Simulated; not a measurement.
Consider ZrSc.

Input file:

```
crystal:
  lattice:
    - [3.1449201625, 0.0, 0.0]
    - [-1.5724600813, 2.7235807536, 0.0]
    - [0.0, 0.0, 4.9444872086]
  atoms:
    - { symbol: Zr, position: [0.6994720985, 0.3333333333, 0.0] }
    - { symbol: Sc, position: [-0.0665676676, 0.0, 0.5] }
basis:
  ecutwfc: 520.0
kpoints:
  mp_grid: { grid: [18, 18, 10] }
hamiltonian:
  xc: lda
  pseudopotentials: { kind: paw }
scf:
  occupations: { method: gaussian, width: 0.15 }
output:
  forces: true
  stress: true
  eigenvalues: true
  write_density: true
  write_potential: true
  elf: true
  volumetric_format: npy
```

Run with:

```sh
dft run input.yaml --threads 1 --pin off --max-ram 2048MiB --backend cpu --events-out ev --progress --plain --runs-dir out
```

Below, planes, directions and counts refer to the conventional cell (a = 3.14 Å, b = 4.94 Å, c = 3.14 Å, α = 90.00°, β = 120.00°, γ = 90.00°).

Space group Pm; a structure from a database of computed crystals, not necessarily the ambient phase; changed on purpose from its base cell (mode 4 frozen in at -0.212 Å, equal normal strain along x, y and z -0.0125); not relaxed (largest force 0.3 eV/Å); computed pressure about 3 GPa in this cell; computed without spin polarisation.

Level of theory: DFT LDA, scalar-relativistic, plane waves, PAW.

What can the converged valence pseudo-density and electron localisation function tell about the bonding?

Zr–Zr (3.14 Å): the density is about 0.18 e/Å³ at the midpoint; the ELF is about 0.20 at the midpoint: no shared electron pair shows on this line.

Does the calculation give a band gap?

It is metallic or semimetallic at this level of theory: no gap opens.

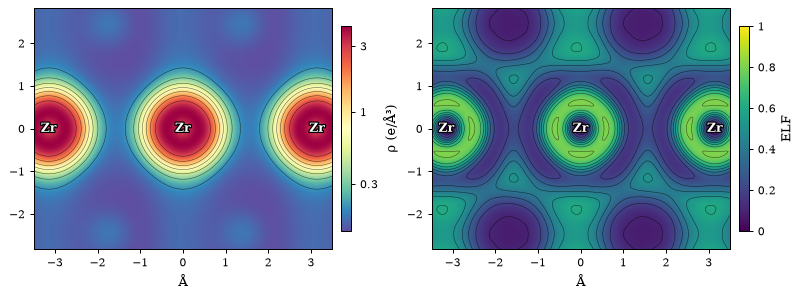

Computed valence pseudo-density and electron localisation function on the (001) plane of the conventional cell, in this order. 

The LDA single point behind this (2 atoms in its input) took 3.1 min of wall time on one thread of Arm Neoverse N1, with a peak memory of 1.1 GiB. The host was shared, so the time is rough. The program was a development build.
